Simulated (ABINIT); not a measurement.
System: CaO, space group Fm-3m (No. 225).

The given structure:
```
CELL_PARAMETERS angstrom
0.00000 2.40356 2.40356
2.40356 0.00000 2.40356
2.40356 2.40356 0.00000
ATOMIC_POSITIONS crystal
Ca 0.00000 0.00000 0.00000
O 0.50000 0.50000 0.50000
```

Calculation (ABINIT 10.8.3): plane-wave DFT, no spin polarisation; energies at scaled volumes of the given cell, shape and fractions fixed, counted from the fit's minimum, third-order Birch-Murnaghan fit. Level: BLYP.

k mesh 10×10×10; occupations Fermi–Dirac; smearing width 0.05 eV; potentials JTH PAW PBE v2.0; wave cutoff 625.9 eV; program settings ecut fine grid 1224.51 eV.

Predict the energy and pressure against volume. The volume takes the values 13.05, 13.33, 13.61, 13.89, 14.16, 14.44, 14.72 Å³/atom.

A third-order Birch–Murnaghan fit gives V0 = 14.43 Å³/atom, B0 = 102 GPa and B′ = 4.4. The energy is 50.21 meV/atom at volume 13.05 Å³/atom and 1.72 meV/atom at 14.72 Å³/atom; the lowest computed point is at volume 14.44 Å³/atom (0.00 meV/atom), and no other minimum shows. The pressure falls from 12.56 GPa at volume 13.05 Å³/atom to −2.06 GPa at 14.72 Å³/atom, and changes sign near 14.41 Å³/atom.

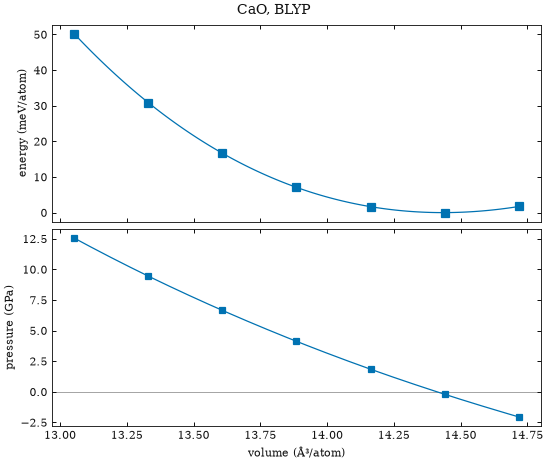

Limits of the calculation: pressures at fixed basis lie under the slope of the energies.

Timing: the BLYP equation of state behind this (2 atoms in its input) took 1.8 min on one thread of Arm Neoverse V2. The command was `abinit run.abi > log 2>&1`. The host was shared, so the time is rough.
